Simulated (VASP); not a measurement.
# The band structure of SnTe, by element

SnTe in the cubic space group Fm3̄m, with a = 6.378 Å. An r²SCAN calculation with spin–orbit coupling by VASP (5 × 5 × 5 k-points). The size of the dots shows how much of each state lies on each element, as shares of the weight projected on atoms.

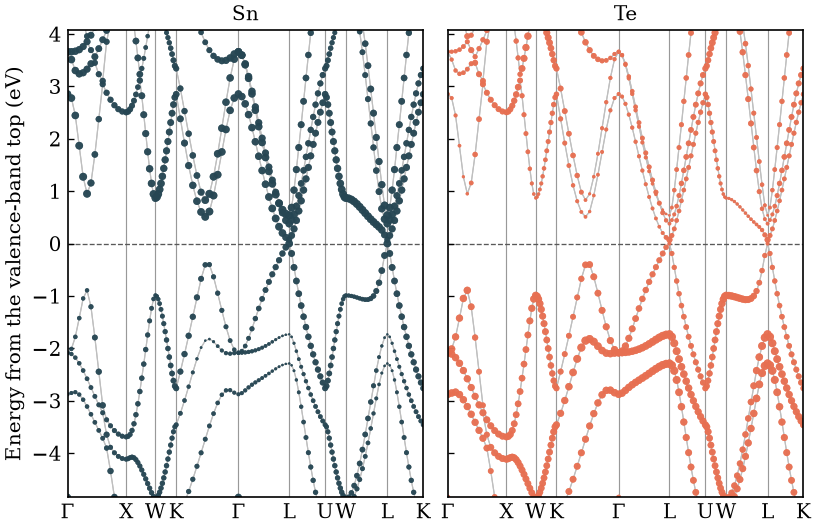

At the valence-band top, at L, 79 % of the weight lies on Sn and 21 % on Te. At the conduction-band bottom, at L, 51 % of the weight lies on Te and 49 % on Sn. Both band edges lie at L on this path. The gap is 0.07 eV and direct on this path, to within 0.01 eV.

Measured cost: 7.3 min on 2 MPI ranks of AMD EPYC 9R45 (Zen 5), shared host (VASP, SCF and bands, r2SCAN, spin-orbit, SnTe, 2 atoms, k-mesh 5×5×5, cutoff 400 eV).
